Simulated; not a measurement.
# Ga_Al (site 1) in Al3GaN4 (Pm), charge +1

Aim: the structure, spin and electronic states of Ga_Al (site 1) in Al3GaN4 (Pm) with charge +1. The model is a cell of 96 host atoms with 1 Al taken out and 1 Ga put in.

Main program and level: unnamed code; plane-wave PAW DFT, PBEsol; relaxation and single points of a defect supercell at fixed charge in a uniform background.

**1. The structure**

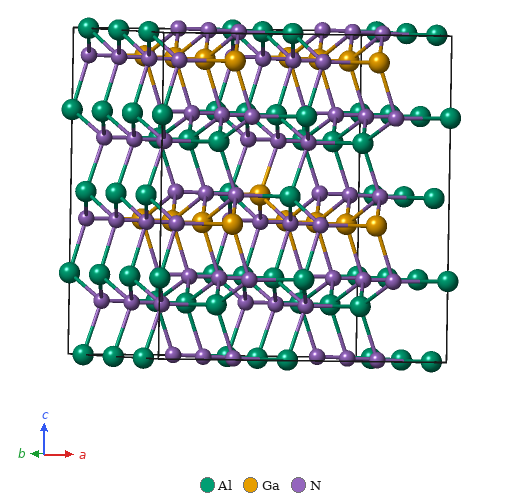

The starting structure, seen slightly off an axis (aluminium teal, gallium orange, nitrogen purple). Some periodic images of atoms are drawn too.

The cell holds 96 atoms: 35 Al, 13 Ga and 48 N. Its edges and angles: a = 10.087 Å, b = 9.390 Å, c = 10.836 Å, α = 90.0°, β = 90.0°, γ = 90.0°. It derives from Al3GaN4 (space group Pm). Nearest the centre at fractional (0.500, 0.500, 0.417): Ga66 at 0.00 Å, N85 at 1.90 Å, N69 at 1.90 Å, N23 at 1.90 Å, N78 at 1.90 Å, Al73 at 3.10 Å, Ga68 at 3.10 Å, Ga84 at 3.10 Å. The cell carries charge +1.

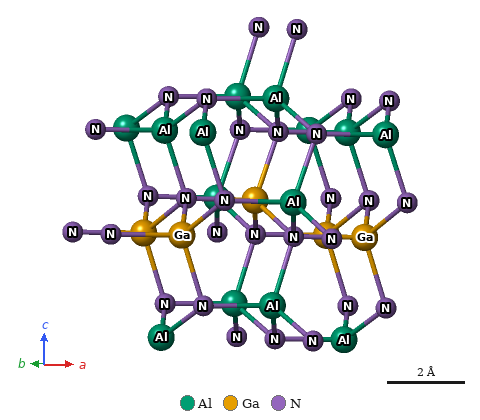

The atoms within 5 Å of the centre.

Screening for the image-charge correction: ε∞ = (4.99, 4.79, 4.80), ε0 = (9.98, 8.63, 8.67), from a response run on this crystal (DFPT, PBEsol) at that run's own cell.

The cell's shortest repeat is 9.4 Å.

The run is spin-polarised, with the moment locked to 1 μB.

**2. Geometry, PBEsol**

Random displacements of about 0.05 Å break the site symmetry at the start, so that the relaxation can reach a distorted minimum if there is one. Forces are taken at one point at (¼, ¼, ¼). The cell holds 1 electron fewer than the neutral one, with a uniform background that keeps it neutral on the whole. The electron count is odd, so at least one spin is unpaired; this run locks the moment at 1 μB.

File qp1_M1.relax/input.yaml:

```yaml
crystal:
  lattice:
    - [5.04346018, 0.0, 0.00012639]
    - [0.0, 3.13005226, 0.0]
    - [-0.00322408, 0.0, 5.41800952]
  atoms:
    - { symbol: Al, position: [0.50022857, 0.5, 0.16733093] }
    - { symbol: Al, position: [0.00091951, 0.5, 0.83480524] }
    - { symbol: Al, position: [0.00108727, 0.0, 0.33169215] }
    - { symbol: Ga, position: [0.49941951, 0.0, 0.66620202] }
    - { symbol: "N", position: [0.11117457, 0.0, 0.66632662] }
    - { symbol: "N", position: [0.12245535, 0.5, 0.16715505] }
    - { symbol: "N", position: [0.6251239, 0.5, 0.84019356] }
    - { symbol: "N", position: [0.62319033, 0.0, 0.32629544] }
  supercell: [2, 3, 2]
  defects: [{ substitution: { at: 65, symbol: Ga } }]
total_charge: 1
basis:
  ecutwfc: 420
  xc_grid: 2
hamiltonian:
  xc: pbesol
kpoints:
  mp_grid: { grid: [1, 1, 1], shift: [0.25, 0.25, 0.25] }
magnetization:
  spin_polarized: true
  initial_magnetization: 1
  spin_locking: { lock_magnetization: hard }
scf:
  occupations: { method: fixed }
  max_iter: 80
output:
  forces: true
  charged_corrections: { epsilon: [4.99, 4.79, 4.8], static_epsilon: [9.98, 8.63, 8.67] }
relax:
  f_tol: 0.02
  max_steps: 80
  random_displacement: { amplitude: 0.05, seed: 6959 }
checkpoint:
  write: "../qp1_M1.relax.run"
  compress: false
  write_wavefunctions: true
  write_every: 100000
```

Run with:

```
$ dft run input.yaml --threads 4 --pin off --max-ram 7536MiB --backend cpu --events-out ev --progress --plain --runs-dir out
```

Numbers of over 12 decimals in the logs are rounded to 6 here.

The program printed:

```text
[... repeated set-up lines and file paths are left out, and long positions are rounded to six places ...]
Engine: dft, aarch64-unknown-linux-gnu
Pseudopotentials: kind: paw
Pseudopotential: Al, paw, valence charge 3, recommended cutoff 420 eV (normal), Al.paw
Pseudopotential: Ga, paw, valence charge 13, recommended cutoff 420 eV (normal), Ga.paw
Pseudopotential: N, paw, valence charge 5, recommended cutoff 420 eV (normal), N.paw
Functional definition: PBEsol
  exchange = pbesol_x
  correlation = pbesol_c
Crystal: 96 atoms, lattice volume = 1026.364 Å³
Basis set: ecut = 420 eV, 20007 PW (Γ), exchange–correlation on 144×128×150 points (8 copies of the dense FFT grid, shifted against one another)
Bands: 353, of which v1, the nominal top of the filled ones, is band 257 counted from 1 (256 counted from 0)
Symmetry: 1 space group operations
k-points: 1
Non-local potential: Al, projectors of the file, l = 0: 2, l = 1: 2, l = 2: 1
Non-local potential: Ga, projectors of the file, l = 0: 2, l = 1: 2, l = 2: 3, l = 3: 1
Non-local potential: N, projectors of the file, l = 0: 2, l = 1: 2, l = 2: 1
PAW form: soft (Blöchl's): semilocal exchange-correlation on the pseudo side does not see the compensation charge
PAW frozen core: Al, regenerated for the run's functional, and the local potential with it (the file was generated under x = pbe(κ = 0.804, μ = 0.219515), c = pbe(β = 0.066725))
PAW frozen core: Ga, regenerated for the run's functional, and the local potential with it (the file was generated under x = pbe(κ = 0.804, μ = 0.219515), c = pbe(β = 0.066725))
PAW frozen core: N, regenerated for the run's functional, and the local potential with it (the file was generated under x = pbe(κ = 0.804, μ = 0.219515), c = pbe(β = 0.066725))
PAW one-centre angular grid: Al, 110 points (default); XC on 64 Gauss nodes
PAW one-centre angular grid: Ga, 590 points (default); XC on 64 Gauss nodes
PAW one-centre angular grid: N, 110 points (default); XC on 64 Gauss nodes
Initial density: superposition of atomic densities (chi_scale 0.1, normalization cell, long waves kept (reshape's long-wave potential 0.23 eV rms))
Starting moments: Σ|m| = 1 μB on 96 of 96 sites
Initial wavefunctions: pseudopotential atomic-orbital guess
Functional: x = pbesol(κ = 0.804, μ = 0.123457), c = pbesol(β = 0.046)
SCF iter   1: F=—  HF=-85365.266515 eV  |F-HF|=—  |Δ(HF+E_count)|=         —  Δρ=6.28e-2 (↑6.28e-2 ↓6.23e-2)  dr2=1.75e2  dr2_m=4.34e-2  M=1.000 μB ∫|m|=1.012 μB  β_m=0.30  ethr=3.10e-3  ⟨swp⟩=4.0  Hψ=2114  notcnv=0  defer=188
preconditioner: auto → Resta (q_TF=auto, 2.430 Å⁻¹)  ε∞=3.7  [insulator: Δε(μ)=0.070 eV  Ē_g=15.967 eV  n_scr=252 (ndim 8)  ℏωp=26.3 eV  f_vac=0.000  ε∞_Penn≈3.7]
spin=Collinear: Resta preconditioning applied to the charge; magnetization (m = ρ↑ − ρ↓) channel mixes plain (no charge-response kernel on spin).
SCF iter   2: F=—  HF=-85325.217317 eV  |F-HF|=—  |Δ(HF+E_count)|=    4.00e1  Δρ=3.31e-2 (↑3.31e-2 ↓3.29e-2)  dr2=4.69e1  dr2_m=9.87e-3  M=1.000 μB ∫|m|=1.022 μB  β_m=0.44  ethr=3.10e-3  ⟨swp⟩=2.5  Hψ=1247  notcnv=0  defer=187
SCF iter   3: F=—  HF=-85311.246987 eV  |F-HF|=—  |Δ(HF+E_count)|=    1.40e1  Δρ=1.29e-2 (↑1.25e-2 ↓1.29e-2)  dr2=4.31e0  dr2_m=1.01e-2  M=1.000 μB ∫|m|=1.065 μB  β_m=0.66  ethr=3.10e-3  ⟨swp⟩=2.5  Hψ=1045  notcnv=0  defer=188
SCF iter   4: F=—  HF=-85310.553615 eV  |F-HF|=—  |Δ(HF+E_count)|=   6.93e-1  Δρ=7.69e-3 (↑4.39e-3 ↓7.69e-3)  dr2=2.33e0  dr2_m=4.83e-2  M=1.000 μB ∫|m|=1.142 μB  β_m=0.53  ethr=8.39e-4  ⟨swp⟩=2.5  Hψ=1201  notcnv=0  defer=189
SCF iter   5: F=—  HF=-85310.201593 eV  |F-HF|=—  |Δ(HF+E_count)|=   3.52e-1  Δρ=2.41e-3 (↑1.37e-3 ↓2.41e-3)  dr2=1.24e-1  dr2_m=8.09e-3  M=1.000 μB ∫|m|=1.113 μB  β_m=0.71  ethr=4.54e-4  ⟨swp⟩=3.0  Hψ=708  notcnv=0  defer=189
SCF iter   6: F=—  HF=-85310.211521 eV  |F-HF|=—  |Δ(HF+E_count)|=   9.93e-3  Δρ=9.56e-4 (↑8.71e-4 ↓9.56e-4)  dr2=3.06e-2  dr2_m=3.09e-4  M=1.000 μB ∫|m|=1.117 μB  β_m=0.71  ethr=2.42e-5  ⟨swp⟩=3.0  Hψ=885  notcnv=0  defer=189
SCF iter   7: F=—  HF=-85310.211080 eV  |F-HF|=—  |Δ(HF+E_count)|=   4.41e-4  Δρ=4.09e-4 (↑2.81e-4 ↓4.09e-4)  dr2=5.59e-3  dr2_m=1.31e-4  M=1.000 μB ∫|m|=1.122 μB  β_m=0.67  ethr=5.97e-6  ⟨swp⟩=2.5  Hψ=1028  notcnv=0  defer=189
SCF iter   8: F=—  HF=-85310.210937 eV  |F-HF|=—  |Δ(HF+E_count)|=   1.43e-4  Δρ=2.80e-4 (↑1.05e-4 ↓2.80e-4)  dr2=2.25e-3  dr2_m=1.20e-4  M=1.000 μB ∫|m|=1.123 μB  β_m=0.60  ethr=1.09e-6  ⟨swp⟩=2.0  Hψ=1105  notcnv=0  defer=189
SCF iter   9: F=—  HF=-85310.210772 eV  |F-HF|=—  |Δ(HF+E_count)|=   1.64e-4  Δρ=7.76e-5 (↑5.03e-5 ↓7.76e-5)  dr2=1.96e-4  dr2_m=5.76e-6  M=1.000 μB ∫|m|=1.123 μB  β_m=0.65  ethr=4.39e-7  ⟨swp⟩=2.0  Hψ=810  notcnv=0  defer=189
SCF iter  10: F=—  HF=-85310.210804 eV  |F-HF|=—  |Δ(HF+E_count)|=   3.15e-5  Δρ=3.28e-5 (↑2.33e-5 ↓3.28e-5)  dr2=3.57e-5  dr2_m=9.27e-7  M=1.000 μB ∫|m|=1.124 μB  β_m=0.68  ethr=3.81e-8  ⟨swp⟩=2.0  Hψ=742  notcnv=0  defer=189
SCF iter  11: F=—  HF=-85310.210809 eV  |F-HF|=—  |Δ(HF+E_count)|=   4.94e-6  Δρ=1.94e-5 (↑1.19e-5 ↓1.94e-5)  dr2=1.12e-5  dr2_m=3.81e-7  M=1.000 μB ∫|m|=1.124 μB  β_m=0.64  ethr=1.95e-9  ⟨swp⟩=3.0  Hψ=1736  notcnv=0
SCF iter  12: F=-85310.210808 eV  HF=-85310.210808 eV  |F-HF|=1.78e-7  |Δ(HF+E_count)|=   4.51e-7  Δρ=3.05e-6 (↑2.75e-6 ↓3.05e-6)  dr2=3.67e-7  dr2_m=2.88e-9  M=1.000 μB ∫|m|=1.124 μB  ethr=1.95e-9  ⟨swp⟩=3.0  Hψ=1323  notcnv=0
SCF 1 converged in 12 iterations: F = -85310.210808 eV  dr2 = 3.67e-7
  greatest PAW one-centre occupation: 0.996 electrons in one spin orbital (limit 2), on the Ga atom at site 65 (counted from 0), in its partial waves of l = 2
relax step   1: F+E_penalty+E_count = -85310.21080824 eV  Δ(F+E_penalty+E_count) = +0.000e0 eV  max|allowed force component| = 1.656e0 eV/Å  Δτ_max = 0.0000 Å  (12 SCF iters, dr2 threshold 1.00e-5 eV, accepted)
[... the SCF cycles and remarks between the steps are left out from here to the last step ...]
relax step   2: F+E_penalty+E_count = -85311.96735684 eV  Δ(F+E_penalty+E_count) = -1.757e0 eV  max|allowed force component| = 9.898e-1 eV/Å  Δτ_max = 0.0646 Å  (7 SCF iters, dr2 threshold 1.00e-4 eV, accepted)
relax step   3: F+E_penalty+E_count = -85312.75788376 eV  Δ(F+E_penalty+E_count) = -7.905e-1 eV  max|allowed force component| = 7.132e-2 eV/Å  Δτ_max = 0.0428 Å  (8 SCF iters, dr2 threshold 6.12e-5 eV, accepted)
relax step   4: F+E_penalty+E_count = -85312.75238232 eV  Δ(F+E_penalty+E_count) = +5.501e-3 eV  max|allowed force component| = 1.785e-1 eV/Å  Δτ_max = 0.0132 Å  (9 SCF iters, rejected (line search))
relax step   5: F+E_penalty+E_count = -85312.76198460 eV  Δ(F+E_penalty+E_count) = -4.101e-3 eV  max|allowed force component| = 2.359e-2 eV/Å  Δτ_max = 0.0058 Å  (9 SCF iters, accepted)
relax step   6: F+E_penalty+E_count = -85312.76243191 eV  Δ(F+E_penalty+E_count) = -4.473e-4 eV  max|allowed force component| = 2.324e-2 eV/Å  Δτ_max = 0.0036 Å  (9 SCF iters, accepted)
SCF iter   1: F=—  HF=-85312.762725 eV  |F-HF|=—  |Δ(HF+E_count)|=         —  Δρ=1.56e-4 (↑1.08e-4 ↓1.56e-4)  dr2=4.35e-4  dr2_m=2.50e-5  M=1.000 μB ∫|m|=1.127 μB  β_m=0.30  ethr=7.43e-7  ⟨swp⟩=4.0  Hψ=1379  notcnv=0  defer=189
SCF iter   2: F=—  HF=-85312.762653 eV  |F-HF|=—  |Δ(HF+E_count)|=   7.18e-5  Δρ=1.03e-4 (↑7.29e-5 ↓1.03e-4)  dr2=1.41e-4  dr2_m=1.19e-5  M=1.000 μB ∫|m|=1.127 μB  β_m=0.49  ethr=8.48e-8  ⟨swp⟩=1.0  Hψ=722  notcnv=0  defer=185
SCF iter   3: F=—  HF=-85312.762637 eV  |F-HF|=—  |Δ(HF+E_count)|=   1.62e-5  Δρ=4.28e-5 (↑2.63e-5 ↓4.28e-5)  dr2=3.73e-5  dr2_m=2.58e-6  M=1.000 μB ∫|m|=1.127 μB  β_m=0.49  ethr=2.75e-8  ⟨swp⟩=2.5  Hψ=904  notcnv=0  defer=185
SCF iter   4: F=—  HF=-85312.762777 eV  |F-HF|=—  |Δ(HF+E_count)|=   1.40e-4  Δρ=9.27e-6 (↑6.31e-6 ↓9.27e-6)  dr2=1.75e-6  dr2_m=2.63e-7  M=1.000 μB ∫|m|=1.127 μB  β_m=0.63  ethr=7.28e-9  ⟨swp⟩=2.0  Hψ=876  notcnv=0  defer=185
SCF iter   5: F=—  HF=-85312.762777 eV  |F-HF|=—  |Δ(HF+E_count)|=   2.65e-7  Δρ=4.10e-6 (↑3.16e-6 ↓4.10e-6)  dr2=3.55e-7  dr2_m=3.91e-8  M=1.000 μB ∫|m|=1.127 μB  β_m=0.65  ethr=3.40e-10  ⟨swp⟩=2.0  Hψ=1030  notcnv=0  defer=185
iter 6 did not close the SCF: its close was put off for a magnetic moment that had not settled (scf_convergence_deferred on its scf_iter line)
SCF iter   6: F=-85312.762777 eV  HF=-85312.762777 eV  |F-HF|=2.22e-8  |Δ(HF+E_count)|=   3.45e-8  Δρ=1.63e-6 (↑6.97e-7 ↓1.63e-6)  dr2=3.94e-8  dr2_m=7.47e-9  M=1.000 μB ∫|m|=1.127 μB  β_m=0.76  ethr=1.95e-11  ⟨swp⟩=3.0  Hψ=1740  notcnv=0
iter 7 did not close the SCF: its close was put off for a magnetic moment that had not settled (scf_convergence_deferred on its scf_iter line)
SCF iter   7: F=-85312.762777 eV  HF=-85312.762777 eV  |F-HF|=1.12e-8  |Δ(HF+E_count)|=   3.68e-9  Δρ=7.12e-7 (↑3.97e-7 ↓7.12e-7)  dr2=1.39e-8  dr2_m=9.53e-10  M=1.000 μB ∫|m|=1.127 μB  β_m=0.68  ethr=7.69e-12  ⟨swp⟩=1.0  Hψ=1744  notcnv=0
SCF iter   8: F=-85312.762777 eV  HF=-85312.762777 eV  |F-HF|=9.90e-10  |Δ(HF+E_count)|=   1.16e-9  Δρ=2.14e-7 (↑1.58e-7 ↓2.14e-7)  dr2=1.52e-9  dr2_m=1.06e-10  M=1.000 μB ∫|m|=1.127 μB  ethr=2.71e-12  ⟨swp⟩=1.0  Hψ=1632  notcnv=0
SCF 7 converged in 8 iterations: F = -85312.762777 eV  dr2 = 1.52e-9
relax step   7: F+E_penalty+E_count = -85312.76277711 eV  Δ(F+E_penalty+E_count) = -3.452e-4 eV  max|allowed force component| = 7.641e-3 eV/Å  Δτ_max = 0.0021 Å  (8 SCF iters, accepted)
NSCF: frozen V_eff on 1 k-points
the band table was solved once a step of the walk had ended and its energy, with any forces and stress, was formed, with the checks that follow a solve (3247 applications of the Hamiltonian). They found nothing against the state; [...]
SCF converged after 8 iterations
Stability checked in part: among states of this total moment the steps that led to this state did not find it unstable. No probe was made; neither looks for a lower state of another moment (fixed_total_moment; see scf.lower_state_search)
Magnetization: 1.0000 μB (257.0000 up, 256.0000 down)
Absolute magnetization: 1.1311 μB (∫|ρ↑−ρ↓|, with the PAW one-centre terms)
Spin contamination: 0.0004 ħ² per cell (⟨S²⟩ above its minimum at these occupations)
Per-site moments (μB) at R_I (Å): [(0.000280169, 0.776329), (0.000197933, 0.781180), (7.761800679429242e-5, 0.782477), [... 93 left out ...]
Free energy (F): -85312.762777 eV
Harris-Foulkes:  -85312.762777 eV  (|F-HF|=9.90e-10)
Internal energy: -85312.762777 eV  (E = F + TS)
E sigma→0 (E₀):  -85312.762777 eV
Fermi energy:    7.582831 (↑ 7.566340, ↓ 7.582831) eV
--- Per-component energies (eV) ---
  E_band       = 235.963463
  E_kinetic    = 8747.022903
  E_local      = -40317.219295  (includes V_loc(G=0)·N_el)
  E_nonlocal   = 8128.696434
  E_hartree    = 17831.666834
  E_xc         = -5173.621085
  E_vxc        = -5487.982520  (∫ρ·V_xc dr)
  E_paw        = -47208.105030  (= ΣΔE_a)
  E_vpaw       = -6497.891780  (= ΣTr[D̂ρ^β])
  E_aug_tail   = 0.003480  (compensation charges beyond the density's cutoff)
  E_ewald      = -27334.444341
  E_core_change = 13.237321  (= ΣΔE_core)
  E_smearing   = -0.000000  (= −TS)
  E_closure    = -0.000000  (closes the sum)
  E_deformation_potential = 17.440917  (in the stress; not in F)
  Σ components = -85312.762777   (vs F -85312.762777, Δ=0.00e0)
--- Forces (eV/Å), atoms counted from 1 ---
  atom   1  Al    -0.00000558    -0.00129181    -0.00380503
  atom   2  Al     0.00133912    -0.00281006     0.00144123
  [... 17 atoms left out ...]
  atom  20  Ga     0.00181718    -0.00101268    -0.00359752
  [... 2 atoms left out ...]
  atom  23  N      0.00124412     0.00218653     0.00041003
  [... 1 atom left out ...]
  atom  25  Al    -0.00003088    -0.00021642    -0.00416588
  [... 40 atoms left out ...]
  atom  66  Ga    -0.00132498    -0.00173877     0.00135404
  [... 1 atom left out ...]
  atom  68  Ga     0.00130517    -0.00373099    -0.00588734
  atom  69  N     -0.00132157     0.00229175     0.00024201
  [... 3 atoms left out ...]
  atom  73  Al     0.00016143    -0.00262985    -0.00515263
  [... 4 atoms left out ...]
  atom  78  N      0.00198699    -0.00001627    -0.00103170
  [... 5 atoms left out ...]
  atom  84  Ga     0.00001970    -0.00100762    -0.00548074
  atom  85  N     -0.00000786     0.00161477    -0.00139945
  [... 11 atoms left out ...]
  max |Σ_I F_I| component: 1.36e-4 eV/Å
--- Charged-cell corrections in eV (Makov–Payne, q = +1.000 e, ε = [9.980, 8.630, 8.670]) ---
  F (periodic)     = -85312.762777  (uncorrected; the corrections below are reported, never added to it)
  E_corr1          = +0.221687  (monopole, q²α_M/2ε̄L, of the cell on which ε is isotropic)
  F Makov-Payne    = -85312.541090  (F + E_corr1; no measured alignment; for a localised charge, not one spread in a band: unchecked)
  no potential alignment in this run, which stands beside a crystal: run the host's input off dft write-host-input, and read the two finished runs by dft place-levels (neither reads a slab, a wire or a sheet, whose cell leaves a vacuum)
--- Band table (eV) ---
  k-point 0 ↑: bands = ["-7.4763", "-7.1553", "-7.1012", "-7.0489", [... 345 left out ...] "17.4953", "17.5182", "17.5390", "17.5699"]
  k-point 0 ↓: bands = ["-7.4538", "-7.1311", "-7.0761", "-7.0251", [... 345 left out ...] "17.5008", "17.5286", "17.5471", "17.5787"]
--- Relaxed structure (7 steps of the walk, 6 accepted, 0 SCFs on fresh bases) ---
  F+E_penalty+E_count = -85312.76277711 eV   max|allowed force component| = 7.641e-3 eV/Å
  atoms:
    - { symbol: Al, position: [0.249603, 0.166880, 0.083421] }
    - { symbol: Al, position: [0.000288, 0.166376, 0.417499] }
    [... 17 atoms left out ...]
    - { symbol: Ga, position: [0.248015, 0.332836, 0.332148] }
    [... 2 atoms left out ...]
    - { symbol: N, position: [0.307054, 0.499716, 0.419981] }
    [... 1 atom left out ...]
    - { symbol: Al, position: [0.248365, 0.500433, 0.584516] }
    [... 40 atoms left out ...]
    - { symbol: Ga, position: [0.499482, 0.499817, 0.417578] }
    [... 1 atom left out ...]
    - { symbol: Ga, position: [0.750082, 0.333542, 0.332404] }
    - { symbol: N, position: [0.556988, 0.329583, 0.331174] }
    [... 3 atoms left out ...]
    - { symbol: Al, position: [0.750480, 0.500565, 0.584018] }
    [... 4 atoms left out ...]
    - { symbol: N, position: [0.562278, 0.499944, 0.587589] }
    [... 5 atoms left out ...]
    - { symbol: Ga, position: [0.750197, 0.667444, 0.332433] }
    - { symbol: N, position: [0.557063, 0.670023, 0.331278] }
    [... 11 atoms left out ...]
```

The job ended after 6 min (4 threads of Arm Neoverse V1, shared host; peak memory 3.9 GiB).

Step by step:

| step | energy less that of the first step (eV) | largest force component (eV/Å) |
| --- | --- | --- |
| 1 | 0.0000 | 1.6563 |
| 2 | -1.7565 | 0.9898 |
| 3 | -2.5471 | 0.0713 |
| 4 | -2.5416 | 0.1785 |
| 5 | -2.5512 | 0.0236 |
| 6 | -2.5516 | 0.0232 |
| 7 | -2.5520 | 0.0076 |

Relaxation step 4 was tried and not accepted.

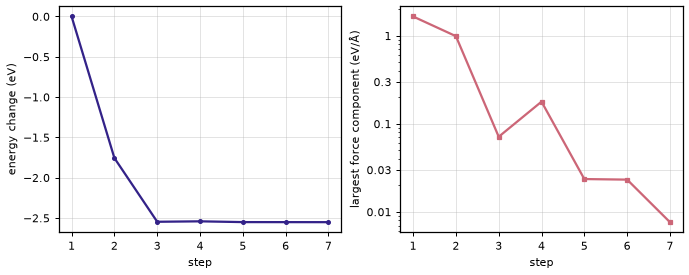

Energy and largest force along the relaxation.

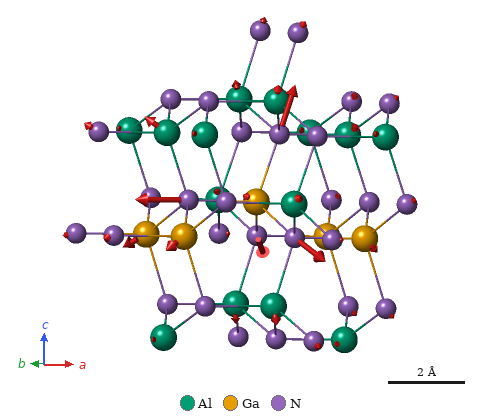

Displacements in the relaxation from the typed sites near the centre, exaggerated, the mean shift taken out; the longest in the cell stands for 0.05 Å.

The atoms that moved most (Å, from the sites as typed, ahead of the random displacement, the mean shift of all atoms taken out):

```
atom      dx      dy      dz  length
 N23  -0.052  -0.003   0.000   0.052
 N78   0.014  -0.001   0.044   0.047
 N69   0.017  -0.036  -0.021   0.045
 N85   0.018   0.031  -0.019   0.041
Ga36  -0.012   0.011  -0.009   0.019
Al25  -0.014   0.004   0.010   0.018
Ga20  -0.014  -0.005  -0.009   0.017
Ga84   0.008   0.007  -0.006   0.012
```

The largest force component ends at 0.0076 eV/Å, within the tolerance of 0.02 eV/Å. The energy fell by 2.55 eV, counted from the randomly displaced start.

Neighbours of Ga66 at the end:

```csv
atom,distance (Å)
N85,1.941
N23,1.941
N69,1.941
N78,1.948
Al73,3.108
Ga68,3.112
Al25,3.113
Ga84,3.119
Al75,3.121
Ga20,3.122
Al91,3.123
Ga36,3.126
Al50,3.136
Al82,3.137
N71,3.154
Al83,3.156
```

[end of part 1 of 2]

[Logs are printed without paths, hosts, clocks, repeated set-up lines and the standing remarks that a program may print on its own settings, such as how far it seeks lower states.]

[Hosts, paths, dates, database ids (printed as entryN), source tags and the programs' standing remarks are cut or masked in the printed files.]

[A defect's name tells the site on which it was built; relaxed atoms can leave that site.]

[For some hosts the program warned that the k-mesh of the response run may be too coarse for force constants and the static dielectric constant; such warnings are not shown here.]
